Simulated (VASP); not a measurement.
# How the atoms sit in HoBi

HoBi in the cubic space group Fm3̄m, with a = 6.258 Å. The picture shows the structure after relaxing cell and atoms with r²SCAN+U with rVV10 dispersion in VASP.

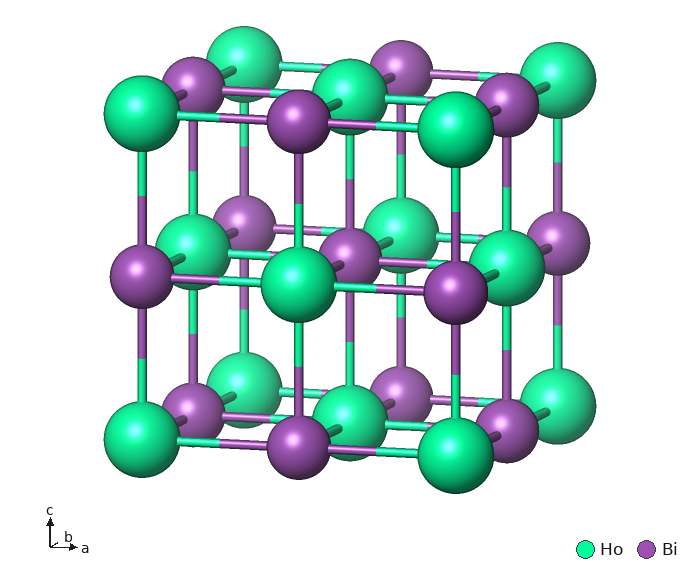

Around each Ho lie six Bi, at the corners of a regular octahedron, 3.13 Å away. Each Bi has six Ho neighbours, 3.13 Å away, at the corners of a regular octahedron.

The conventional cell holds 4 formula units in 245.1 Å³, which makes a density of 10.13 g/cm³. The relaxed cell's volume is 1.5 % larger than the measured one.

The run (VASP, cell relaxation, r2SCAN+U+rVV10, spin-polarised, HoBi, 2 atoms, k-mesh 5×5×5, cutoff 450 eV) took 4.5 min on 4 MPI ranks of Intel Xeon 6975P-C (Granite Rapids), shared host.
